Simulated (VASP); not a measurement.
# Electron bands of GaN

GaN, hexagonal, space group P6₃mc (No. 186), with a = 3.197 Å and c = 5.207 Å. The bands below were taken from a TB-mBJ calculation with spin–orbit coupling by VASP (a plane-wave cutoff of 460 eV and 8 × 8 × 4 k-points). Dots are the computed points. Zero is the top of the valence band.

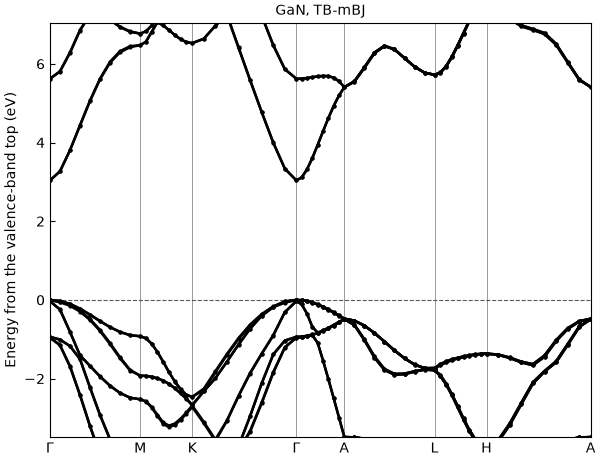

**Where on the path does the valence band peak?** At Γ.

**Where does the lowest empty state lie?** At Γ.

**Is the gap on this path direct, and how large is it?** Direct, 3.04 eV.

The run (VASP, SCF and bands, TB-mBJ, spin-orbit, GaN, 4 atoms, k-mesh 8×8×4, cutoff 460 eV) took 1.8 min on 8 MPI ranks of Intel Xeon Platinum 8488C (Sapphire Rapids), shared host.
